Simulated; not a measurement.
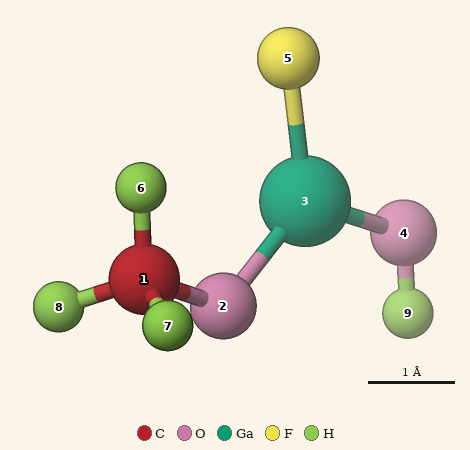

*The input geometry (ball-and-stick view, seen at a tilt; atoms are numbered from 1 in the order of the input). Sticks mark near contacts.*

Molecular dynamics of CH4FGaO2

CH4FGaO2, computed with RKS revPBE-d3bj/6-31G*.

The geometry comes from this level: PBE0-D4/def2-TZVP. Figures and captions count atoms from 1; the log counts them from 0 in places.

**Input**
```yaml
crystal:
  periodic: [false, false, false]
  atoms:
    - {symbol: C, position_ang: [0.370123, 1.381624, 0.715661]}
    - {symbol: O, position_ang: [-0.131194, 0.059998, 0.713553]}
    - {symbol: Ga, position_ang: [-0.194976, -0.938015, -0.737319]}
    - {symbol: O, position_ang: [-0.823047, -2.584676, -0.758400]}
    - {symbol: F, position_ang: [0.394346, -0.268095, -2.235085]}
    - {symbol: H, position_ang: [0.732770, 1.705786, -0.265295]}
    - {symbol: H, position_ang: [1.197181, 1.453188, 1.428451]}
    - {symbol: H, position_ang: [-0.419144, 2.069344, 1.034330]}
    - {symbol: H, position_ang: [-1.126079, -2.879153, 0.104105]}
basis:
  gaussian: {orbitals: "6-31G*"}
hamiltonian: {xc: {name: revPBE}, dispersion: d3bj}
md: {timestep: 1 fs, n_steps: 20, ensemble: nvt_langevin, temperature: 500, initial_velocities: maxwell_boltzmann, friction: 0.01, seed: 898}
```

Launched with:
```bash
dft run in.yaml --threads 4 --pin off --events-out ev --progress --plain --max-ram 10444MiB
```

**What the program printed**
```
Functional definition: revPBE
  name "revPBE"
  cite "Zhang & Yang, Phys. Rev. Lett. 80, 890 (1998) doi:10.1103/PhysRevLett.80.890"
  cite "Perdew, Burke & Ernzerhof, Phys. Rev. Lett. 77, 3865 (1996) doi:10.1103/PhysRevLett.77.3865"
  parameter kappa = 1.245
  parameter beta = 0.06672455060314922
  exchange = pbe_x(kappa = kappa, mu = beta*pi^2/3)
  correlation = pbe_c(beta = beta)
1137 factors; their error is unknown
mean field evaluation 1: about -60265.5714 eV, gradient 8.8e1 eV
mean field evaluation 2: about -60205.6212 eV, gradient 1.9e2 eV
mean field evaluation 4: about -60278.5232 eV, gradient 1.8e1 eV
mean field evaluation 8: about -60279.0527 eV, gradient 2.1e-1 eV
mean field evaluation 16: about -60279.0043 eV, gradient 2.0e-4 eV
mean field -60279.00425339 eV, -2215.2125477355 hartree, gradient 4.1e-5 eV, S^2 0.000000; 0 other end points of the search recorded, 0 dependent functions left out
the calculation of the forces begins
reference -60279.00431819 eV, -2215.2125501170 hartree; 33, 33 occupied and 70, 70 virtual orbitals, 1137 factors
md step     0: t =     0.00 fs  T =   444.4 K  F+E_penalty+E_count = -60279.32818850 eV  E_kin = 0.517040 eV  (28 SCF iters)
these checks for a lower state are left out or cut short: starts, cluster_reference, orbital_swaps, neighbouring_geometries, increment
1137 factors; their error is unknown
mean field -60278.96591052 eV, -2215.2111386612 hartree, gradient 1.6e-5 eV, S^2 0.000000; 0 other end points of the search recorded, 0 dependent functions left out
[... from here on the field's lines of each further geometry are left out, up to the last ...]
md step     1: t =     1.00 fs  T =   417.8 K  F+E_penalty+E_count = -60279.28961040 eV  E_kin = 0.486025 eV  (32 SCF iters, 3 dispersion substeps)
md step     2: t =     2.00 fs  T =   361.6 K  F+E_penalty+E_count = -60279.22092148 eV  E_kin = 0.420634 eV  (31 SCF iters, 3 dispersion substeps)
md step     3: t =     3.00 fs  T =   361.3 K  F+E_penalty+E_count = -60279.16389560 eV  E_kin = 0.420270 eV  (32 SCF iters, 3 dispersion substeps)
md step     4: t =     4.00 fs  T =   302.6 K  F+E_penalty+E_count = -60279.10068144 eV  E_kin = 0.351971 eV  (32 SCF iters, 3 dispersion substeps)
md step     5: t =     5.00 fs  T =   283.8 K  F+E_penalty+E_count = -60279.04258600 eV  E_kin = 0.330177 eV  (31 SCF iters, 3 dispersion substeps)
md step     6: t =     6.00 fs  T =   280.1 K  F+E_penalty+E_count = -60279.01669142 eV  E_kin = 0.325864 eV  (32 SCF iters, 3 dispersion substeps)
md step     7: t =     7.00 fs  T =   271.0 K  F+E_penalty+E_count = -60279.03708484 eV  E_kin = 0.315323 eV  (30 SCF iters, 3 dispersion substeps)
md step     8: t =     8.00 fs  T =   298.4 K  F+E_penalty+E_count = -60279.07897497 eV  E_kin = 0.347168 eV  (31 SCF iters, 3 dispersion substeps)
md step     9: t =     9.00 fs  T =   317.5 K  F+E_penalty+E_count = -60279.10729787 eV  E_kin = 0.369363 eV  (32 SCF iters, 3 dispersion substeps)
md step    10: t =    10.00 fs  T =   335.5 K  F+E_penalty+E_count = -60279.12959212 eV  E_kin = 0.390331 eV  (31 SCF iters, 3 dispersion substeps)
md step    11: t =    11.00 fs  T =   364.9 K  F+E_penalty+E_count = -60279.16522131 eV  E_kin = 0.424544 eV  (31 SCF iters, 3 dispersion substeps)
md step    12: t =    12.00 fs  T =   378.7 K  F+E_penalty+E_count = -60279.18232115 eV  E_kin = 0.440537 eV  (31 SCF iters, 3 dispersion substeps)
md step    13: t =    13.00 fs  T =   323.1 K  F+E_penalty+E_count = -60279.14577575 eV  E_kin = 0.375823 eV  (31 SCF iters, 3 dispersion substeps)
md step    14: t =    14.00 fs  T =   252.3 K  F+E_penalty+E_count = -60279.08321412 eV  E_kin = 0.293469 eV  (32 SCF iters, 3 dispersion substeps)
md step    15: t =    15.00 fs  T =   273.4 K  F+E_penalty+E_count = -60279.05516308 eV  E_kin = 0.318067 eV  (32 SCF iters, 3 dispersion substeps)
md step    16: t =    16.00 fs  T =   308.7 K  F+E_penalty+E_count = -60279.08119397 eV  E_kin = 0.359143 eV  (30 SCF iters, 3 dispersion substeps)
md step    17: t =    17.00 fs  T =   312.3 K  F+E_penalty+E_count = -60279.13236387 eV  E_kin = 0.363284 eV  (29 SCF iters, 3 dispersion substeps)
md step    18: t =    18.00 fs  T =   323.8 K  F+E_penalty+E_count = -60279.16474132 eV  E_kin = 0.376664 eV  (30 SCF iters, 3 dispersion substeps)
md step    19: t =    19.00 fs  T =   353.2 K  F+E_penalty+E_count = -60279.16501594 eV  E_kin = 0.410854 eV  (31 SCF iters, 3 dispersion substeps)
the calculation of the forces begins
reference -60278.84057341 eV, -2215.2065326071 hartree; 33, 33 occupied and 70, 70 virtual orbitals, 1137 factors
1137 factors; their error is unknown
mean field evaluation 192: about -60278.8405 eV, gradient 2.1e-2 eV
mean field -60278.84050788 eV, -2215.2065301991 hartree, gradient 2.0e-5 eV, S^2 0.000000; 1 other end points of the search recorded, 0 dependent functions left out
the calculation of the forces begins
reference -60278.84057341 eV, -2215.2065326071 hartree; 33, 33 occupied and 70, 70 virtual orbitals, 1137 factors
md step    20: t =    20.00 fs  T =   352.2 K  F+E_penalty+E_count = -60279.16149891 eV  E_kin = 0.409674 eV  (30 SCF iters, 3 dispersion substeps)
```

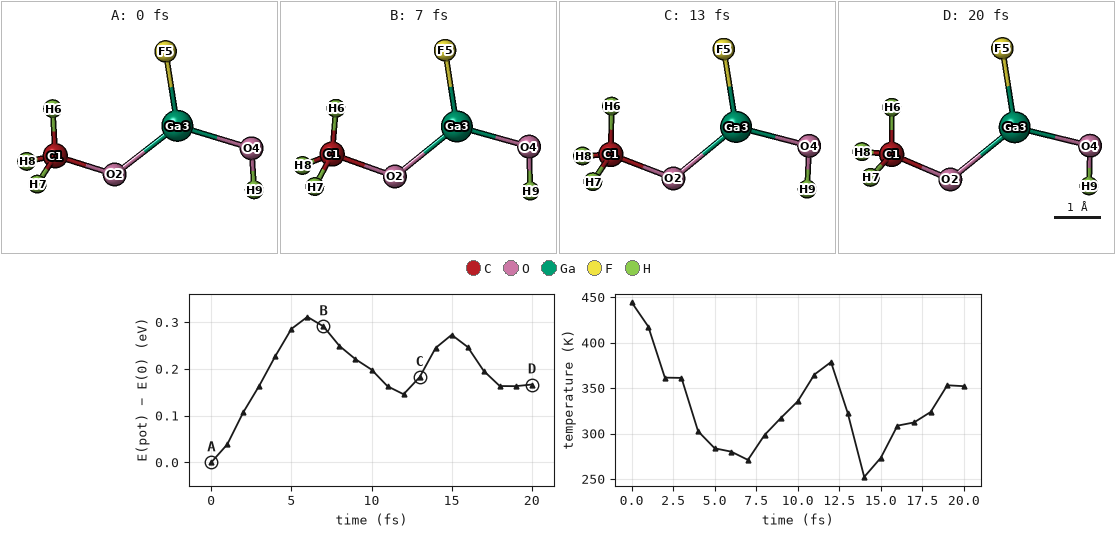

*Frames of the molecular dynamics (ball-and-stick, seen at a tilt) above the curves, on which the letters mark them.*

The trajectory kept here has 21 frames over 20 fs. The temperature starts at 444 K, ranges from 252 to 444 K and averages 325 K over the second half. The potential energy ends 0.167 eV above its first value. After an unweighted best fit of the last frame on the first, the root-mean-square displacement is 0.10 Å, and O2 has moved furthest (0.17 Å).

```
Total energy: -60279.16156443 eV, -2215.2183288097 hartree
Atom 0 at     0.273758     1.425355     0.669493 Å, force    -1.166216     0.041918    -0.826152 eV/Å
Atom 1 at    -0.201911     0.062043     0.820240 Å, force     0.294875     0.057688    -0.619243 eV/Å
Atom 2 at    -0.131772    -0.976606    -0.704665 Å, force    -0.031157     0.951160    -0.576598 eV/Å
Atom 3 at    -0.843518    -2.626843    -0.802404 Å, force     0.797539     0.458566    -1.797862 eV/Å
Atom 4 at     0.353653    -0.251599    -2.298321 Å, force    -0.147010    -0.379218     1.026906 eV/Å
Atom 5 at     0.578899     1.696055    -0.330619 Å, force     0.504246    -0.347042    -1.068469 eV/Å
Atom 6 at     1.113133     1.636325     1.292729 Å, force     0.811950     0.058122     1.122303 eV/Å
Atom 7 at    -0.532167     2.166532     0.805968 Å, force    -0.294331    -0.221853     0.761364 eV/Å
Atom 8 at    -1.162021    -2.832231     0.058135 Å, force    -0.769896    -0.619341     1.977751 eV/Å
Dipole moment:     0.030490     0.125588     0.428381 e Å
```

**Trajectory as extended XYZ (Å, eV, eV/Å), 11 of the 21 frames kept, from step=0 to step=20**
```
9
Properties=species:S:1:pos:R:3:forces:R:3 step=0 time_fs=0.0 energy=-60279.32819 temperature=444.4
C     0.3701    1.3816    0.7157    0.1334   0.2887  -0.1056
O    -0.1312    0.0600    0.7136   -0.2905  -0.2464   0.9044
Ga   -0.1950   -0.9380   -0.7373    0.0795   0.1019  -0.1897
O    -0.8230   -2.5847   -0.7584   -0.0526  -0.6594  -0.9083
F     0.3943   -0.2681   -2.2351    0.2197   0.2335  -0.5858
H     0.7328    1.7058   -0.2653    0.1341   0.1333  -0.3423
H     1.1972    1.4532    1.4285    0.3113   0.0342   0.2645
H    -0.4191    2.0693    1.0343   -0.2909   0.2645   0.1184
H    -1.1261   -2.8792    0.1041   -0.2441  -0.1503   0.8444
9
Properties=species:S:1:pos:R:3:forces:R:3 step=2 time_fs=2.0 energy=-60279.22092 temperature=361.6
C     0.3614    1.4000    0.7026    0.9819  -0.4106   1.3290
O    -0.1463    0.0477    0.7171   -0.0328   0.7019   1.0020
Ga   -0.1895   -0.9431   -0.7357    0.2385   0.5215  -0.3295
O    -0.8202   -2.5705   -0.7634    0.0221  -0.8206  -1.6135
F     0.3884   -0.2699   -2.2387    0.2271   0.2465  -0.5443
H     0.7273    1.6769   -0.3048   -0.0054   0.2966   0.2888
H     1.1920    1.4756    1.5064   -0.6157  -0.1745  -1.2639
H    -0.4077    2.0811    1.1002   -0.3114   0.1192  -0.4576
H    -1.0998   -2.8579    0.0928   -0.5043  -0.4800   1.5890
9
Properties=species:S:1:pos:R:3:forces:R:3 step=4 time_fs=4.0 energy=-60279.10068 temperature=302.6
C     0.3570    1.4183    0.6904    0.2998  -1.0229   2.6769
O    -0.1615    0.0364    0.7239    0.1756   1.3044   0.9546
Ga   -0.1841   -0.9500   -0.7340    0.4454   1.0956  -0.4165
O    -0.8155   -2.5593   -0.7725   -0.8404  -2.0377   0.4826
F     0.3814   -0.2713   -2.2465    0.2037   0.2237  -0.4120
H     0.7171    1.6435   -0.3127    0.1404   0.6400  -0.0905
H     1.1664    1.4885    1.5340   -0.5668  -0.2263  -1.6695
H    -0.4151    2.0937    1.1432   -0.0117  -0.1654  -1.0164
H    -1.0911   -2.8520    0.1336    0.1539   0.1884  -0.5093
9
Properties=species:S:1:pos:R:3:forces:R:3 step=6 time_fs=6.0 energy=-60279.01669 temperature=280.1
C     0.3537    1.4367    0.6849   -0.6468  -1.6493   2.7521
O    -0.1729    0.0278    0.7353    0.3113   1.5895   0.7598
Ga   -0.1794   -0.9566   -0.7321    0.6697   1.7274  -0.5321
O    -0.8107   -2.5524   -0.7807   -1.3342  -2.8075   1.6073
F     0.3747   -0.2691   -2.2604    0.1206   0.1182  -0.1178
H     0.7182    1.6249   -0.3079    0.2328   0.8232  -0.5788
H     1.1259    1.4936    1.5085    0.1379  -0.1653  -1.0490
H    -0.4263    2.1010    1.1471    0.0213  -0.1607  -1.1925
H    -1.0921   -2.8472    0.1588    0.4874   0.5244  -1.6490
9
Properties=species:S:1:pos:R:3:forces:R:3 step=8 time_fs=8.0 energy=-60279.07897 temperature=298.4
C     0.3479    1.4528    0.6845   -1.3508  -2.0674   0.7423
O    -0.1818    0.0240    0.7497    0.3944   1.7022   0.5108
Ga   -0.1742   -0.9619   -0.7295    0.7776   2.1124  -0.6000
O    -0.8097   -2.5531   -0.7847   -1.0456  -2.4990   0.6350
F     0.3688   -0.2666   -2.2715    0.0528   0.0176   0.1351
H     0.7246    1.6292   -0.3191    0.0047   0.6636  -0.2445
H     1.0986    1.5020    1.4493    1.2415  -0.0539   0.3442
H    -0.4347    2.1160    1.1033   -0.2231   0.0248  -0.8984
H    -1.0863   -2.8239    0.1309    0.1484   0.0998  -0.6245
9
Properties=species:S:1:pos:R:3:forces:R:3 step=10 time_fs=10.0 energy=-60279.12959 temperature=335.5
C     0.3342    1.4604    0.6863   -0.9150  -1.9701  -0.8667
O    -0.1888    0.0233    0.7644    0.4688   1.7515   0.2618
Ga   -0.1688   -0.9666   -0.7262    0.7908   2.2346  -0.7063
O    -0.8142   -2.5603   -0.7866   -0.3423  -1.6544  -1.2707
F     0.3643   -0.2627   -2.2790   -0.0056  -0.0811   0.3554
H     0.7350    1.6552   -0.3392   -0.4381   0.2612   0.5044
H     1.1248    1.5150    1.3985    1.0872   0.0622   0.7900
H    -0.4640    2.1370    1.0315   -0.1324  -0.0078  -0.4529
H    -1.0777   -2.7898    0.0969   -0.5133  -0.5961   1.3850
9
Properties=species:S:1:pos:R:3:forces:R:3 step=12 time_fs=12.0 energy=-60279.18232 temperature=378.7
C     0.3173    1.4606    0.6869    0.8934  -1.6515  -0.7945
O    -0.1941    0.0254    0.7797    0.5498   1.7476  -0.0031
Ga   -0.1626   -0.9710   -0.7215    0.7379   2.1964  -0.7706
O    -0.8191   -2.5711   -0.7910   -0.4835  -1.5783  -0.3531
F     0.3614   -0.2595   -2.2855   -0.0628  -0.1799   0.5690
H     0.7372    1.6928   -0.3475   -0.6747  -0.1924   0.8260
H     1.1921    1.5388    1.3805   -0.6165   0.0452  -0.0581
H    -0.4952    2.1486    0.9489   -0.0776   0.0045   0.0731
H    -1.0891   -2.7810    0.1150   -0.2659  -0.3916   0.5114
9
Properties=species:S:1:pos:R:3:forces:R:3 step=14 time_fs=14.0 energy=-60279.08321 temperature=252.3
C     0.3023    1.4561    0.6860    1.7730  -1.0701  -0.4099
O    -0.1972    0.0288    0.7933    0.5994   1.6969  -0.2334
Ga   -0.1568   -0.9740   -0.7162    0.6344   2.0361  -0.7911
O    -0.8230   -2.5824   -0.7963   -0.9123  -1.7099   1.4545
F     0.3578   -0.2574   -2.2904   -0.1065  -0.2556   0.7383
H     0.7124    1.7327   -0.3396   -0.5407  -0.5755   0.5904
H     1.2476    1.5636    1.3672   -1.8106  -0.0385  -0.5582
H    -0.5207    2.1620    0.8774    0.0609  -0.1517   0.5128
H    -1.1089   -2.7932    0.1539    0.3024   0.0682  -1.3035
9
Properties=species:S:1:pos:R:3:forces:R:3 step=16 time_fs=16.0 energy=-60279.08119 temperature=308.7
C     0.2905    1.4489    0.6825    1.2526  -0.5143  -0.0054
O    -0.1991    0.0359    0.8047    0.5857   1.4260  -0.4333
Ga   -0.1495   -0.9754   -0.7121    0.4345   1.6840  -0.7516
O    -0.8298   -2.5971   -0.7994   -0.7652  -1.2605   1.5470
F     0.3552   -0.2558   -2.2940   -0.1288  -0.3041   0.8523
H     0.6642    1.7485   -0.3198   -0.0654  -0.6775  -0.2301
H     1.2403    1.5928    1.3445   -1.8057  -0.1229  -0.4110
H    -0.5374    2.1735    0.8218    0.1301  -0.3420   0.8195
H    -1.1282   -2.8050    0.1509    0.3622   0.1114  -1.3874
9
Properties=species:S:1:pos:R:3:forces:R:3 step=18 time_fs=18.0 energy=-60279.16474 temperature=323.8
C     0.2832    1.4387    0.6771   -0.2341  -0.2263   0.1367
O    -0.2005    0.0485    0.8128    0.4689   0.8398  -0.5799
Ga   -0.1404   -0.9765   -0.7084    0.1952   1.3058  -0.6691
O    -0.8375   -2.6124   -0.8006   -0.1076  -0.4446   0.1439
F     0.3534   -0.2544   -2.2968   -0.1371  -0.3411   0.9398
H     0.6156    1.7327   -0.3038    0.4523  -0.4752  -1.3054
H     1.1824    1.6095    1.3094   -0.6445  -0.0416   0.3741
H    -0.5406    2.1786    0.7954    0.0806  -0.4287   0.9267
H    -1.1427   -2.8172    0.1080   -0.0737  -0.1880   0.0333
9
Properties=species:S:1:pos:R:3:forces:R:3 step=20 time_fs=20.0 energy=-60279.16150 temperature=352.2
C     0.2738    1.4254    0.6695   -1.1662   0.0419  -0.8262
O    -0.2019    0.0620    0.8202    0.2949   0.0577  -0.6192
Ga   -0.1318   -0.9766   -0.7047   -0.0312   0.9512  -0.5766
O    -0.8435   -2.6268   -0.8024    0.7975   0.4586  -1.7979
F     0.3537   -0.2516   -2.2983   -0.1470  -0.3792   1.0269
H     0.5789    1.6961   -0.3306    0.5042  -0.3470  -1.0685
H     1.1131    1.6363    1.2927    0.8119   0.0581   1.1223
H    -0.5322    2.1665    0.8060   -0.2943  -0.2219   0.7614
H    -1.1620   -2.8322    0.0581   -0.7699  -0.6193   1.9778
```

**Results in brief**

```csv
quantity,value
outcome,finished
mean temperature over the second half,325 K
trajectory,"20 steps, 20 fs"
ensemble,nvt_langevin
temperature in the input,500 K
time step,1 fs
potential energy (last step),−60279.1616 eV
mean-field energy (last step),−60278.8406 eV
dispersion energy (last step),−0.3210 eV
SCF solution under orbital rotations (last step),stable
largest force (length of the vector) (last step),2.211 eV/Å
dipole moment (last step),2.15 D
hardware,"4 threads of Intel Xeon, 15 GiB of memory available, shared host"
wall time,16 s (CPU time 55 s)
peak memory,0.48 GiB
```

**Notes**

So short a trajectory is not equilibrated. The logged temperature at the start can lie below the typed one, since it is counted over all degrees of freedom. The temperature stays far from the 500 K of the thermostat over the second half: the run isn't equilibrated.
